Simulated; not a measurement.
**Bands by layer and vacuum level of bilayer T-TiS2**

Wanted: the bands by layer, the work function or ionisation potential, and valence spectra of bilayer T-TiS2.

Main program and level: unnamed code; DFT, PBE, plane-wave PAW, default files, scalar-relativistic.

The database entry behind the starting cell is an old determination (1949), so it need not match the best structure at ambient conditions.

**1. Set-up**

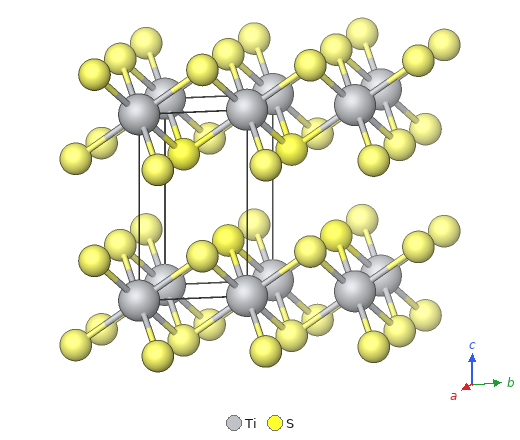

The cell as given, slightly off an axis (titanium light grey, sulfur yellow). 1×2×1 cells are drawn. Some periodic images of atoms are drawn too.

Coordinates:

```cif
data_structure
_symmetry_space_group_name_H-M 'P-3m1'
_symmetry_Int_Tables_number 164
_cell_length_a 3.4120
_cell_length_b 3.4120
_cell_length_c 5.6950
_cell_angle_alpha 90.000
_cell_angle_beta 90.000
_cell_angle_gamma 120.000
_cell_volume 57.42
loop_
_atom_site_label
_atom_site_type_symbol
_atom_site_symmetry_multiplicity
_atom_site_Wyckoff_symbol
_atom_site_fract_x
_atom_site_fract_y
_atom_site_fract_z
_atom_site_occupancy
Ti1 Ti 1 a 0.00000 0.00000 0.00000 1
S1 S 2 d 0.66667 0.33333 0.75000 1
```

**2. The crystal that the slab is cut from**

The crystal itself, as given and without relaxation, is the reference for what the surface changes.

The input, input.yaml:

```yaml
crystal:
  lattice:
    - [3.412, 0.0, 0.0]
    - [-1.706, 2.9548786777, 0.0]
    - [0.0, 0.0, 5.695]
  atoms:
    - { symbol: Ti, position: [0.0, 0.0, 0.0] }
    - { symbol: S, position: [0.6666666667, 0.3333333333, 0.75] }
    - { symbol: S, position: [0.3333333333, 0.6666666667, 0.25] }
kpoints:
  mp_grid: { grid: [12, 12, 6] }
scf:
  occupations: { method: fermi_dirac, width: 0.02 }
  n_extra_bands: 12
hamiltonian:
  xc: pbe
  pseudopotentials: { kind: paw }
output:
  forces: true
  stress: true
  efg: { contact_densities: true }
  dos:
    projected: true
    de: 0.05
    e_range: [-30, 12]
    nscf_kmesh: { grid: [12, 12, 8] }
```

Launch:

```
> dft run input.yaml --threads 2 --pin off --max-ram 4096MiB --backend cpu --events-out ev --progress --plain --runs-dir out
```

Numbers of over 12 decimals in the logs are rounded to 6 here.

The program printed:

```text
scf.n_extra_bands = 12 over 12 filled bands (N_el = 24.0): the run solves 24 bands
Engine: dft, x86_64-unknown-linux-gnu
Pseudopotentials: kind: paw
Pseudopotential: Ti, paw, valence charge 12, recommended cutoff 420 eV (normal), Ti.paw
Pseudopotential: S, paw, valence charge 6, recommended cutoff 420 eV (normal), S.paw
Functional definition: PBE
  parameter kappa = 0.804
  parameter beta = 0.066725
  exchange = pbe_x(kappa = kappa, mu = beta*pi^2/3)
  correlation = pbe_c(beta = beta)
Crystal: 3 atoms, lattice volume = 57.417 Å³
Basis set: ecut = 420 eV, 1123 PW (Γ), exchange–correlation on 48×48×80 points (8 copies of the dense FFT grid, shifted against one another)
Bands: 24, of which v1, the nominal top of the filled ones, is band 12 counted from 1 (11 counted from 0)
Symmetry: 12 space group operations
Space group: P-3m1 (ITA 164), of the structure as read, at distance tolerance 3.9e-5 Å
k-points: 100 of 864
Non-local potential: Ti, projectors of the file, l = 0: 3, l = 1: 2, l = 2: 3, l = 3: 1
Non-local potential: S, projectors of the file, l = 0: 2, l = 1: 2, l = 2: 2
PAW form: soft (Blöchl's): semilocal exchange-correlation on the pseudo side does not see the compensation charge
PAW one-centre angular grid: Ti, 590 points (default); XC on 64 Gauss nodes
PAW one-centre angular grid: S, 110 points (default); XC on 64 Gauss nodes
Initial density: superposition of atomic densities (neutral atoms: chi_scale 0, normalization atom), corrected by the library's trained network
Initial wavefunctions: pseudopotential atomic-orbital guess
Functional: x = pbe(κ = 0.804, μ = 0.219515), c = pbe(β = 0.066725)
SCF iter   1: F=—  HF=-4307.666952 eV  |F-HF|=—  |Δ(HF+E_count)|=         —  Δρ=3.91e-3  dr2=1.60e-2  ethr=1.77e-3  ⟨swp⟩=5.8  Hψ=11812  notcnv=0  defer=55
preconditioner: auto → Kerker (q_TF=auto, 2.359 Å⁻¹)  [metal: Δε(μ)=0.045 eV  Ē_g=11.736 eV  σ=0.020 eV  W_gap=0.44  n_scr=10 (ndim 8)  ℏωp=19.6 eV  f_vac=0.009  D(μ)=0.35/eV (n_scr^D=0)]
SCF iter   2: F=—  HF=-4307.665553 eV  |F-HF|=—  |Δ(HF+E_count)|=   1.40e-3  Δρ=2.15e-3  dr2=4.98e-3  ethr=6.66e-5  ⟨swp⟩=2.0  Hψ=3686  notcnv=0  defer=579
SCF iter   3: F=—  HF=-4307.665269 eV  |F-HF|=—  |Δ(HF+E_count)|=   2.84e-4  Δρ=2.44e-4  dr2=1.22e-4  ethr=2.07e-5  ⟨swp⟩=2.0  Hψ=2222  notcnv=0  defer=662
SCF iter   4: F=—  HF=-4307.665263 eV  |F-HF|=—  |Δ(HF+E_count)|=   6.24e-6  Δρ=6.86e-5  dr2=6.86e-6  ethr=5.07e-7  ⟨swp⟩=2.1  Hψ=2285  notcnv=0  defer=662
SCF iter   5: F=—  HF=-4307.665288 eV  |F-HF|=—  |Δ(HF+E_count)|=   2.53e-5  Δρ=2.47e-5  dr2=1.10e-6  ethr=2.86e-8  ⟨swp⟩=2.2  Hψ=2299  notcnv=0  defer=662
SCF iter   6: F=-4307.665288 eV  HF=-4307.665288 eV  |F-HF|=1.71e-8  |Δ(HF+E_count)|=   1.78e-7  Δρ=8.97e-6  dr2=6.79e-8  ethr=4.17e-10  ⟨swp⟩=7.7  Hψ=12186  notcnv=0
SCF 1 converged in 6 iterations: F = -4307.665288 eV  dr2 = 6.79e-8
  greatest PAW one-centre occupation: 0.999 electrons in one spin orbital (limit 2), on the Ti atom at site 0 (counted from 0), in its partial waves of l = 0
NSCF: frozen V_eff on 131 k-points
SCF converged after 6 iterations
Free energy (F): -4307.665288 eV
Harris-Foulkes:  -4307.665288 eV  (|F-HF|=1.71e-8)
Internal energy: -4307.664582 eV  (E = F + TS)
E sigma→0 (E₀):  -4307.664935 eV
Entropy (-TS):   -0.000707 eV (-0.236 meV/atom)
Fermi energy:    7.806338 eV
--- Per-component energies (eV) ---
  E_band       = -214.832153
  E_kinetic    = 485.016401
  E_local      = -1567.922525  (includes V_loc(G=0)·N_el)
  E_nonlocal   = 62.723518
  E_hartree    = 640.774118
  E_xc         = -292.385473
  E_vxc        = -297.727482  (∫ρ·V_xc dr)
  E_paw        = -2246.769288  (= ΣΔE_a)
  E_vpaw       = -178.472782  (= ΣTr[D̂ρ^β])
  E_aug_tail   = 0.000133  (compensation charges beyond the density's cutoff)
  E_ewald      = -1389.101467
  E_smearing   = -0.000707  (= −TS)
  E_closure    = 0.000000  (closes the sum)
  Σ components = -4307.665288   (vs F -4307.665288, Δ=0.00e0)
--- Forces (eV/Å), atoms counted from 1 ---
  atom   1  Ti    -0.00000000     0.00000000     0.00000000
  atom   2  S      0.00000000    -0.00000000     0.14305294
  atom   3  S     -0.00000000     0.00000000    -0.14305294
  max |Σ_I F_I| component: 1.85e-17 eV/Å
--- Stress (GPa, compression-positive) ---
        0.091814      -0.000000       0.000000
        0.000000       0.091814      -0.000000
        0.000000      -0.000000       1.051234
  P = ⅓ Tr σ = 0.4116 GPa (4.116 kbar)
--- PAW observables at the nuclei: V_zz in 10²¹ V/m², potentials from the cell's mean, atoms counted from 1 ---
  atom   1  Ti V_zz =    -2.010401   η = 0.0000   by run symmetry: allowed
            electrostatic potential = -2525.022431 V   contact ρ = 56786.328432 e/Å³
  atom   2  S  V_zz =    -1.150807   η = 0.0000   by run symmetry: allowed
            electrostatic potential = -1633.854894 V   contact ρ = 19769.891389 e/Å³
  atom   3  S  V_zz =    -1.150807   η = 0.0000   by run symmetry: allowed
            electrostatic potential = -1633.854894 V   contact ρ = 19769.891389 e/Å³
--- Band table (eV; the first three rows and the last of 100) ---
  k-point 0: bands = [... 8 lower, 5.0291, 7.7762, 7.8710, 7.8710, 8.2885, 8.2885, 8.7049, 11.2368, ... 8 higher]
  k-point 1: bands = [... 8 lower, 5.0400, 7.1483, 7.8251, 7.8251, 8.2846, 8.2846, 8.9852, 11.3110, ... 8 higher]
  k-point 2: bands = [... 8 lower, 5.0623, 6.0781, 7.7373, 7.7373, 8.2756, 8.2756, 9.2233, 11.4600, ... 8 higher]
  k-point 99: bands = [... 8 lower, 3.9832, 4.7794, 5.6044, 5.6044, 8.9680, 9.2620, 9.2620, 11.4266, ... 8 higher]
```

The job ended after 10 s (2 threads of Intel Xeon Platinum 8259CL at 2.50GHz (Skylake/Cascade Lake), shared host; peak memory 0.51 GiB).

This step gave:

```
free energy                                    : -4307.6653 eV
energy at zero smearing                        : -4307.6649 eV
smearing term TS                               : 7.07e-4 eV
Fermi energy                                   : 7.806 eV
symmetry operations                            : 12
pressure                                       : 0.4116 GPa
zero of energy                                 : Fermi level
share of occupied states in no projected shell : 0.0092 of the occupied states in the window
DOS at the Fermi level                         : 0.143 states/eV/cell
```

The DOS has structure finer than the step of the table below, so its rows give means over 2 eV, whole bins alone (the curve runs from -15.2 to 10.9 eV). Peaks (eV: height): total -11.9: 7.86, -2.7: 10.1, 1.5: 7.68, 1.8: 7.09; S 3p -4.3: 3.44, -2.7: 6.23, -1.4: 2.49, 3.2: 1.64; Ti 3d -2.7: 3.64, 0.7: 3.56, 1.5: 6.43, 1.8: 5.86; S 3s -11.9: 7.03; Ti 4s -13.3: 0.245, 8.4: 0.436, 9.4: 0.243, 10.3: 0.190.

* holds the states left over by the projection beside any projected weight of its own. Table of DOS by E, zero at the Fermi level; means over each step; values in states/eV/cell:

```
E (eV)  total     S 3p    Ti 3d     S 3s    Ti 4s   Ti 4p*
   -14  0.197  0.00374   5.6e-4    0.123   0.0694   6.2e-4
   -12   1.80   0.0321    0.115     1.55   0.0952   0.0110
   -10      0        0        0        0        0        0
    -8      0        0        0        0        0        0
    -6  0.136   0.0944   0.0236  0.00232   0.0148  0.00119
    -4   2.30     1.69    0.419   0.0590   0.0923   0.0365
    -2   3.24     2.37    0.739   0.0584   0.0194   0.0528
     0   1.30    0.423    0.826   0.0138  0.00829   0.0250
     2   2.33    0.442     1.82   0.0183   0.0188   0.0341
     4   1.70    0.618    0.939   0.0601  0.00581   0.0724
     6  0.391   0.0155  0.00596  0.00381   0.0334    0.332
     8   2.26    0.111   0.0313   0.0620    0.299     1.76
```

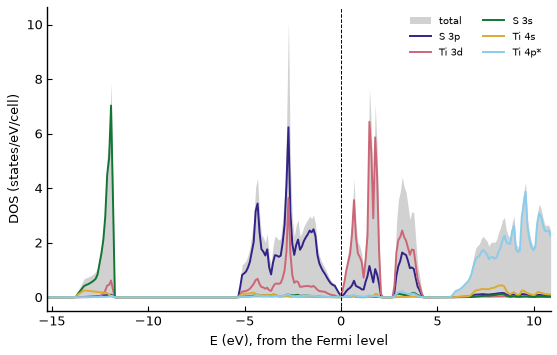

DOS, plotted against E.

This run's widths, added to any smearing of the DOS itself: Gaussian 0.35 eV, Lorentzian 0.05 eV plus 0.05 an eV of depth. Intensity against binding energy, zero at the Fermi level; values in % of the maximum within 13 eV:

```
binding energy (eV)  100 eV  400 eV  1486.7 eV  5414.7 eV
                  0    3.05    3.84       1.60      0.537
                  2    45.2    54.8       22.7       7.93
                  4    38.4    47.4       20.6       8.19
                  6    1.79    2.30       1.27      0.767
                  8   0.689    1.16       1.12       1.02
                 10    1.46    3.02       3.64       3.60
                 12    36.4    78.4       98.2       98.2
                 14    2.64    6.04       7.68       7.78
```

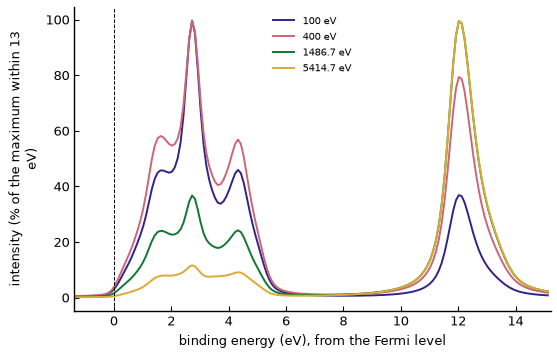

Intensity, plotted against binding energy.

The spectra weight each projected shell by its atomic cross section (Dirac–Hartree–Slater) and angular factor, for linear light with the analyser at 30° from the polarisation. Broadening, on top of any smearing of the DOS itself: a Gaussian of 0.35 eV and a Lorentzian of 0.05 eV plus 0.05 times the binding energy (full widths), Fermi edge at 300 K. Curves are cut 10 eV under the photon energy, above any shell that the free atom's threshold puts out of reach, or at the lower edge of the window: 15.2 eV at 100 eV, 15.2 eV at 400 eV, 15.2 eV at 1486.7 eV and 15.2 eV at 5414.7 eV. Dipole terms alone, which is rough above 3 keV; no background, satellites or final-state effects.

How the area divides among the shells (%):

```csv
shell,100 eV,400 eV,1486.7 eV,5414.7 eV
Ti 4s,0.6,1.1,2.4,4.1
Ti 3d,38.6,13.9,2.9,0.4
S 3s,18.2,33.5,63.5,85.2
S 3p,42.6,51.3,31.1,10.3
```

Cross sections used, in Mb an electron:

```csv
shell,100 eV,400 eV,1486.7 eV,5414.7 eV
Ti 4s,0.022,0.0027,2.3e-4,1.3e-5
Ti 3d,0.44,0.0092,9.2e-5,4.4e-7
S 3s,0.12,0.013,9.8e-4,4.3e-5
S 3p,0.13,0.0092,2.5e-4,3.5e-6
```

The DOS rests on a finite mesh, so a small value at the Fermi level is uncertain. At the Fermi level the DOS is 0.14 states/eV a cell, a small value.

(Continued in part 2 of 4.)

[Logs are printed without paths, hosts, clocks, repeated set-up lines and the standing remarks that a program may print on its own settings, such as how far it seeks lower states.]

[Hosts, paths, dates, database ids (printed as entryN), source tags and the programs' standing remarks are cut or masked in the printed files.]

[Maps of the electrostatic potential energy from the program leave out the sawtooth potential of an applied field or a dipole correction, so their vacuum need not be flat; work functions include it.]
